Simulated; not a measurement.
Single-point calculation of Al3Ru4F

System: Al3Ru4F (slab, 8 atoms in the cell).
Method: DFT, PBEsol, plane waves, PAW, no spin polarisation.

The structure derives from an entry of the Crystallography Open Database. Figures and captions count atoms from 1; the log counts them from 0 in places.

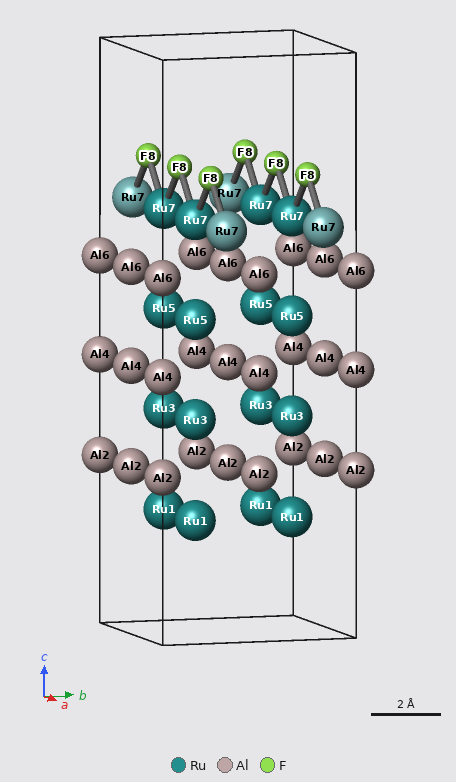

Figure 1. The structure as given in the input (ball-and-stick view of the 2 × 2 repeat of the cell, with the vacuum cut short, seen slightly off an axis; neighbours outside the cell are drawn fainter; atoms are numbered from 1 in the order of the input). An atom can appear more than once, as a periodic image.

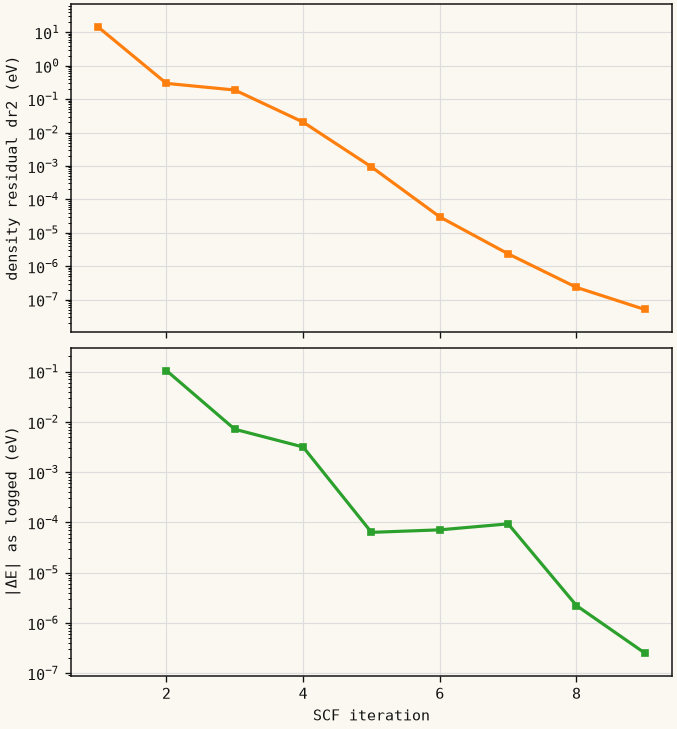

Figure 2. Convergence of the self-consistent field: density residual dr2 and size of the energy change against the SCF iteration. The residual falls at every step.

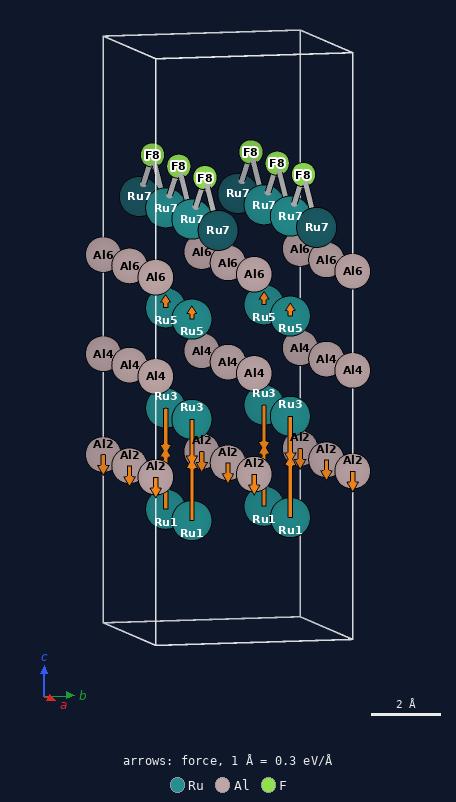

Figure 3. Forces on the atoms as orange arrows (ball-and-stick view of the 2 × 2 repeat of the cell, with the vacuum cut short, seen slightly off an axis; neighbours outside the cell are drawn fainter; atoms are numbered from 1 in the order of the input); the smallest are left out. The largest act on Ru1 (0.56 eV/Å); Ru3 (0.42 eV/Å); Al2 (0.19 eV/Å). The geometry is not a stationary point of this energy.

The input that produced these results follows, with the program's output.

### Input
```yaml
crystal:
  lattice:
    - [2.9764078218, 0.0, 0.0]
    - [0.0, 2.9764078218, 0.0]
    - [0.0, 0.0, 27.9292234653]
  atoms:
    - { symbol: Ru, position: [0.5, 0.5, 0.3043407207] }
    - { symbol: Al, position: [0.0, 0.0, 0.3576255503] }
    - { symbol: Ru, position: [0.5, 0.5, 0.4109103798] }
    - { symbol: Al, position: [0.0, 0.0, 0.4636649533] }
    - { symbol: Ru, position: [0.5, 0.5, 0.5164620833] }
    - { symbol: Al, position: [0.0, 0.0, 0.5680654629] }
    - { symbol: Ru, position: [0.5, 0.5, 0.621747013] }
    - { symbol: F, position: [0.0, 0.5, 0.6714304056] }
basis:
  ecutwfc: 420
  precision: f64
kpoints:
  mp_grid: { grid: [10, 10, 1], shift: [0.5, 0.5, 0.0] }
hamiltonian:
  xc: pbesol
scf:
  occupations: { method: gaussian, width: 0.1 }
  eigensolver: { kind: davidson }
output:
  forces: true
  eigenvalues: true
efield:
  axis: 3
  dipole_correction: true
  ramp_width: 0.04
```

Launched with:
```bash
dft run input.yaml --threads 2 --pin off --max-ram 5120MiB --backend cpu --events-out ev --progress --plain --runs-dir out
```

### What the program printed
```
Engine: dft, x86_64-unknown-linux-gnu
Pseudopotentials: kind: paw
Pseudopotential: Ru, paw, valence charge 16, recommended cutoff 420 eV (normal), Ru.paw
Pseudopotential: Al, paw, valence charge 3, recommended cutoff 420 eV (normal), Al.paw
Pseudopotential: F, paw, valence charge 7, recommended cutoff 420 eV (normal), F.paw
Functional definition: PBEsol
  exchange = pbesol_x
  correlation = pbesol_c
Crystal: 8 atoms, lattice volume = 247.425 Å³
Basis set: ecut = 420 eV, 4697 PW (Γ), exchange–correlation on 40×40×384 points (8 copies of the dense FFT grid, shifted against one another)
Bands: 48, of which v1, the nominal top of the filled ones, is band 40 counted from 1 (39 counted from 0)
Symmetry: 4 space group operations
Space group: Pmm2 (ITA 25), of the structure as read, at distance tolerance 6.3e-5 Å
k-points: 25 of 100
Non-local potential: Ru, projectors of the file, l = 0: 3, l = 1: 2, l = 2: 2, l = 3: 1
Non-local potential: Al, projectors of the file, l = 0: 2, l = 1: 2, l = 2: 1
Non-local potential: F, projectors of the file, l = 0: 2, l = 1: 2, l = 2: 1
PAW form: soft (Blöchl's): semilocal exchange-correlation on the pseudo side does not see the compensation charge
PAW frozen core: Ru, regenerated for the run's functional, and the local potential with it (the file was generated under x = pbe(κ = 0.804, μ = 0.2195149727645171), c = pbe(β = 0.06672455060314922))
PAW frozen core: Al, regenerated for the run's functional, and the local potential with it (the file was generated under x = pbe(κ = 0.804, μ = 0.2195149727645171), c = pbe(β = 0.06672455060314922))
PAW frozen core: F, regenerated for the run's functional, and the local potential with it (the file was generated under x = pbe(κ = 0.804, μ = 0.2195149727645171), c = pbe(β = 0.06672455060314922))
PAW one-centre angular grid: Ru, 590 points (default); XC on 64 Gauss nodes
PAW one-centre angular grid: Al, 110 points (default); XC on 64 Gauss nodes
PAW one-centre angular grid: F, 110 points (default); XC on 64 Gauss nodes
Initial density: superposition of atomic densities (neutral atoms: chi_scale 0, normalization atom), corrected by the library's trained network
Initial wavefunctions: pseudopotential atomic-orbital guess
Functional: x = pbesol(κ = 0.804, μ = 0.12345679012345678), c = pbesol(β = 0.046)
SCF iter   1: F=—  HF=-25640.166493 eV  |F-HF|=—  |Δ(HF+E_count)|=         —  Δρ=1.80e-2  dr2=1.44e1  ethr=1.77e-3  p=-0.097 e·Å  D=-7.09e-2 V/Å  ΔV_dip=1.98 eV  dr2_dipole=7.29e0  V_vac-E_F(+/−)=6.19/4.21 eV  ⟨swp⟩=9.8  Hψ=5041  notcnv=0
efield: sawtooth ramp at fractional position 0.9679 (placed from the atoms, in the widest stretch of the axis that holds none; the zero of the levels goes with the place), width 0.0400; the density the first Hamiltonian is built on has a dipole p = -0.097 e·Å; the dipole correction subtracts the counter field D = -7.09e-2 V/Å, which shifts the + side's vacuum level by +1.98 eV against the − side's; the planar-averaged density in the ramp window peaks in size at 3.9e-5 e/Å³
preconditioner: auto → LDOS  [metal: Δε(μ)=0.017 eV  Ē_g=6.188 eV  σ=0.100 eV  W_gap=0.10  n_scr=48 (ndim 8)  ℏωp=16.4 eV  f_vac=0.537  D(μ)=9.48/eV (n_scr^D=74)  β→1.0]
SCF iter   2: F=—  HF=-25640.061390 eV  |F-HF|=—  |Δ(HF+E_count)|=   1.05e-1  Δρ=9.11e-3  dr2=2.95e-1  ethr=1.77e-3  p=-0.112 e·Å  D=-8.20e-2 V/Å  ΔV_dip=2.29 eV  dr2_dipole=7.74e-2  V_vac-E_F(+/−)=6.74/4.45 eV  ⟨swp⟩=3.7  Hψ=2478  notcnv=0  defer=12
SCF iter   3: F=—  HF=-25640.054265 eV  |F-HF|=—  |Δ(HF+E_count)|=   7.13e-3  Δρ=3.83e-3  dr2=1.87e-1  ethr=3.68e-4  p=-0.103 e·Å  D=-7.51e-2 V/Å  ΔV_dip=2.10 eV  dr2_dipole=8.47e-2  V_vac-E_F(+/−)=6.49/4.39 eV  ⟨swp⟩=3.8  Hψ=2605  notcnv=0  defer=20
SCF iter   4: F=—  HF=-25640.051108 eV  |F-HF|=—  |Δ(HF+E_count)|=   3.16e-3  Δρ=1.06e-3  dr2=2.05e-2  ethr=2.34e-4  p=-0.102 e·Å  D=-7.47e-2 V/Å  ΔV_dip=2.09 eV  dr2_dipole=1.01e-2  V_vac-E_F(+/−)=6.51/4.42 eV  ⟨swp⟩=2.4  Hψ=2266  notcnv=0  defer=11
iter 5 solved again at ethr=1.31e-6 eV; its pass at ethr=2.56e-5 eV (dr2=1.05e-3 eV) is discarded
SCF iter   5: F=—  HF=-25640.051045 eV  |F-HF|=—  |Δ(HF+E_count)|=   6.33e-5  Δρ=2.93e-4  dr2=9.36e-4  ethr=1.31e-6  p=-0.102 e·Å  D=-7.44e-2 V/Å  ΔV_dip=2.08 eV  dr2_dipole=4.03e-4  V_vac-E_F(+/−)=6.52/4.44 eV  ⟨swp⟩=3.7  Hψ=4580  notcnv=0  defer=11
eigensolver tolerance schedule: the retry pair's looser diagonalisation over-reported the residual by 0.12 of it (diagonalisation noise at 0.13 of the residual, at the tolerance the schedule requests for it); recorded, not acted on — ethr = c·dr2/N_el stays at c = 1.0e-1
SCF iter   6: F=—  HF=-25640.051116 eV  |F-HF|=—  |Δ(HF+E_count)|=   7.10e-5  Δρ=7.11e-5  dr2=2.99e-5  ethr=1.17e-6  p=-0.101 e·Å  D=-7.41e-2 V/Å  ΔV_dip=2.07 eV  dr2_dipole=1.11e-5  V_vac-E_F(+/−)=6.52/4.45 eV  ⟨swp⟩=2.3  Hψ=2248  notcnv=0  defer=11
SCF iter   7: F=—  HF=-25640.051023 eV  |F-HF|=—  |Δ(HF+E_count)|=   9.34e-5  Δρ=2.22e-5  dr2=2.35e-6  ethr=3.73e-8  p=-0.101 e·Å  D=-7.40e-2 V/Å  ΔV_dip=2.07 eV  dr2_dipole=9.27e-7  V_vac-E_F(+/−)=6.52/4.45 eV  ⟨swp⟩=4.5  Hψ=2861  notcnv=0  defer=7
SCF iter   8: F=—  HF=-25640.051025 eV  |F-HF|=—  |Δ(HF+E_count)|=   2.21e-6  Δρ=8.28e-6  dr2=2.33e-7  ethr=2.94e-9  p=-0.101 e·Å  D=-7.40e-2 V/Å  ΔV_dip=2.07 eV  dr2_dipole=1.71e-9  V_vac-E_F(+/−)=6.52/4.45 eV  ⟨swp⟩=3.1  Hψ=2497  notcnv=0  defer=3
SCF iter   9: F=-25640.051025 eV  HF=-25640.051025 eV  |F-HF|=3.90e-8  |Δ(HF+E_count)|=   2.51e-7  Δρ=2.95e-6  dr2=5.08e-8  ethr=2.91e-10  p=-0.101 e·Å  D=-7.40e-2 V/Å  ΔV_dip=2.07 eV  dr2_dipole=1.40e-8  V_vac-E_F(+/−)=6.52/4.45 eV  ⟨swp⟩=3.1  Hψ=2504  notcnv=0  defer=2
SCF 1 converged in 9 iterations: F = -25640.051025 eV  dr2 = 5.08e-8
  Residual-converged pass: ⟨swp⟩=4.0  Hψ=3269  notcnv=0  max |occ|·‖R‖ = 6.3e-6 eV (tolerance 6.7e-6 eV)  dr2=5.00e-8  dr2_onsite=6.21e-10  max |Δocc| = 4.7e-10
  greatest PAW one-centre occupation: 0.999 electrons in one spin orbital (limit 2), on the Ru atom at site 0 (counted from 0), in its partial waves of l = 0
SCF converged after 9 iterations
Free energy (F): -25640.051025 eV
Harris-Foulkes:  -25640.051025 eV  (|F-HF|=3.90e-8)
Internal energy: -25640.003349 eV  (E = F + TS)
E sigma→0 (E₀):  -25640.027187 eV
Entropy (-TS):   -0.047676 eV (-5.959 meV/atom)
Fermi energy:    3.424609 eV
Dipole field:    D = -0.074112 V/Å  (p = -0.101338 e·Å, saw-weighted, corrected)
Work function:   Φ+ = 6.5192 eV   Φ− = 4.4493 eV
Levels:          The Fermi level and band energies are counted from a zero that moves with the ramp; work functions are not
--- Per-component energies (eV) ---
  E_band       = -1494.841725
  E_kinetic    = 2344.986183
  E_local      = -105348.716923  (includes V_loc(G=0)·N_el)
  E_nonlocal   = 1492.950142
  E_hartree    = 51066.720162
  E_xc         = -954.980967
  E_vxc        = -1143.668830  (∫ρ·V_xc dr)
  E_paw        = -15160.282660  (= ΣΔE_a)
  E_vpaw       = -972.804030  (= ΣTr[D̂ρ^β])
  E_aug_tail   = 0.001287  (compensation charges beyond the density's cutoff)
  E_efield     = 0.003755  (sawtooth field / dipole correction)
  E_vefield    = -1.042762  (∫n·V_field dr)
  E_ewald      = 40918.202628
  E_core_change = 1.113044  (= ΣΔE_core)
  E_smearing   = -0.047676  (= −TS)
  E_closure    = 0.000000  (closes the sum)
  Σ components = -25640.051025   (vs F -25640.051025, Δ=0.00e0)
--- Forces (eV/Å), atoms counted from 1 ---
  atom   1  Ru     0.00000000     0.00000000     0.55567696
  atom   2  Al    -0.00000000     0.00000000    -0.19088418
  atom   3  Ru    -0.00000000     0.00000000    -0.41651601
  atom   4  Al    -0.00000000     0.00000000    -0.01601131
  atom   5  Ru     0.00000000     0.00000000     0.12252005
  atom   6  Al    -0.00000000     0.00000000    -0.00236612
  atom   7  Ru    -0.00000000     0.00000000    -0.07835482
  atom   8  F      0.00000000     0.00000000     0.02598596
  max |Σ_I F_I| component: 5.05e-5 eV/Å
--- Band table (eV; the first three rows and the last of 25) ---
  k-point 0: bands = ["-69.0351", "-68.3233", "-68.3144", "-68.2695", "-39.2468", "-39.1980", "-38.5922", "-38.4948", "-38.3682", "-38.3129", "-38.2839", "-38.2823", "-38.2743", "-38.2669", "-38.2635", "-38.2163", "-20.3418", "-5.9486", "-4.9952", "-3.6741", "-2.8673", "-2.6535", "-1.5974", "-1.0410", "-0.3234", "-0.1155", "0.0987", "0.2770", "0.3433", "0.7530", "1.4997", "1.8951", "2.0236", "2.4762", "2.6140", "3.1644", "3.3464", "3.4212", "3.5484", "3.5633", "3.6452", "3.6975", "3.9743", "4.0901", "5.5160", "6.5519", "7.7327", "8.3629"]
  k-point 1: bands = ["-69.0323", "-68.3203", "-68.3114", "-68.2664", "-39.2431", "-39.1950", "-38.6291", "-38.4901", "-38.3642", "-38.3228", "-38.3094", "-38.3065", "-38.3015", "-38.2806", "-38.2710", "-38.2127", "-20.3184", "-5.5799", "-4.6790", "-3.4965", "-2.8101", "-2.5781", "-1.4138", "-1.2370", "-0.1924", "-0.0001", "0.2546", "0.4921", "0.5638", "0.9524", "1.5101", "1.7741", "2.0585", "2.1340", "2.6570", "2.7966", "3.0404", "3.1552", "3.2586", "3.3332", "3.4668", "3.6532", "3.9770", "4.1512", "5.6411", "6.8725", "8.1103", "8.5040"]
  k-point 2: bands = ["-69.0278", "-68.3154", "-68.3067", "-68.2615", "-39.2372", "-39.1901", "-38.6883", "-38.4824", "-38.3881", "-38.3707", "-38.3625", "-38.3571", "-38.3037", "-38.2753", "-38.2655", "-38.2070", "-20.2801", "-4.8824", "-4.1069", "-3.2139", "-2.7440", "-2.4953", "-1.8001", "-0.7382", "-0.0733", "-0.0072", "0.2480", "0.7078", "1.0148", "1.2762", "1.5106", "1.8356", "1.9994", "2.2452", "2.4291", "2.5032", "2.6082", "2.7898", "2.8778", "2.9457", "3.2318", "3.5493", "4.2190", "4.3625", "5.7612", "6.8973", "7.3020", "8.3026"]
  k-point 24: bands = ["-69.0041", "-68.2921", "-68.2838", "-68.2378", "-39.4033", "-39.1916", "-38.7604", "-38.4662", "-38.4648", "-38.4502", "-38.4490", "-38.4477", "-38.4378", "-38.4003", "-38.3271", "-38.2762", "-20.1360", "-3.0076", "-2.7462", "-2.4153", "-2.3232", "-1.8144", "-1.1992", "-1.0293", "-0.5499", "-0.3505", "-0.2859", "0.2681", "0.5505", "0.7609", "1.0520", "1.8093", "2.2079", "2.4082", "3.3173", "3.4896", "3.7739", "4.3802", "4.5304", "4.7942", "4.8076", "5.1820", "5.3436", "6.1968", "6.7142", "7.1280", "7.6358", "8.1003"]
```

### Results in brief

- outcome: converged
- electrons treated: 80
- free energy: −25640.0510 eV
- Fermi energy: 3.425 eV
- gap on the k-point mesh: none (metallic)
- largest force (length of the vector): 0.556 eV/Å
- hardware: 2 threads of Intel Xeon (Sapphire Rapids), 64 GiB of memory available, shared host
- wall time: 25 s (CPU time 50 s)
- peak memory: 0.57 GiB

### Notes

Settings chosen away from the usual ones: kpoints.mp_grid.shift set to [0.5, 0.5, 0.0]; scf.eigensolver.kind set to davidson; basis.precision set to f64.
